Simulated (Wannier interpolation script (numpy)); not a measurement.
# PtAu: spin Hall effect against filling

PtAu in the hexagonal space group P6̄m2, a = 2.799 Å and c = 4.837 Å. The run is a PBE calculation with spin–orbit coupling in the unnamed code; Wannier functions (6 × 6 × 3 k-points) carry it to the 84 × 84 × 42 points of the sum, with Fermi occupations at 300 K. The component σ^z_xy gives the flow along x of spin along z when the field points along y; the unit is (ħ/e) S/cm, and numbers given in ħ/2e are twice as large. Here x lies along a and z along c.

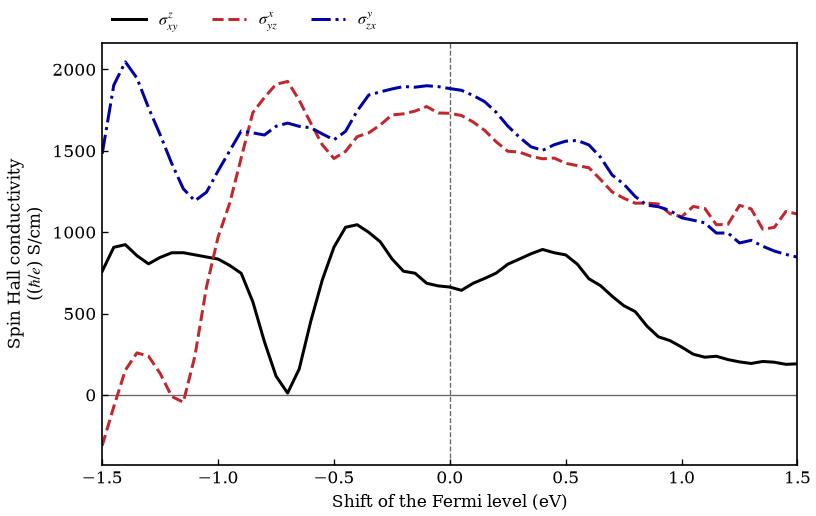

At the Fermi level the component σ^z_xy is 663 (ħ/e) S/cm. Moving the Fermi level by 0.1 eV either way leaves it at 643 to 686 (ħ/e) S/cm. σ^z_xy keeps its sign over the range shown. σ^z_xy lies farthest from zero at −0.40 eV, with 1050 (ħ/e) S/cm. Quantum ESPRESSO, with its own potentials, gives 661 (ħ/e) S/cm for the same cell (σ^z_xy). Small kinks in the curve can come from the finite mesh. The other components shown are σ^x_yz = 1730 and σ^y_zx = 1880 (ħ/e) S/cm at the Fermi level, so the response depends on how spin and current lie to the crystal axes. The shift moves the filling alone; the bands stay those of the pure crystal. The sum holds the intrinsic contribution only, without scattering. The structure is taken as given: this run doesn't tell whether it is the form that the compound takes at room conditions.

Measured cost: 97 s on 2 threads of Arm Neoverse V2, shared host (Wannier interpolation script, sums over meshes up to 84×84×42, PBE, spin-orbit, PtAu, 2 atoms, k-mesh 6×6×3, cutoff 420 eV). The earlier runs whose files it reads are not counted.
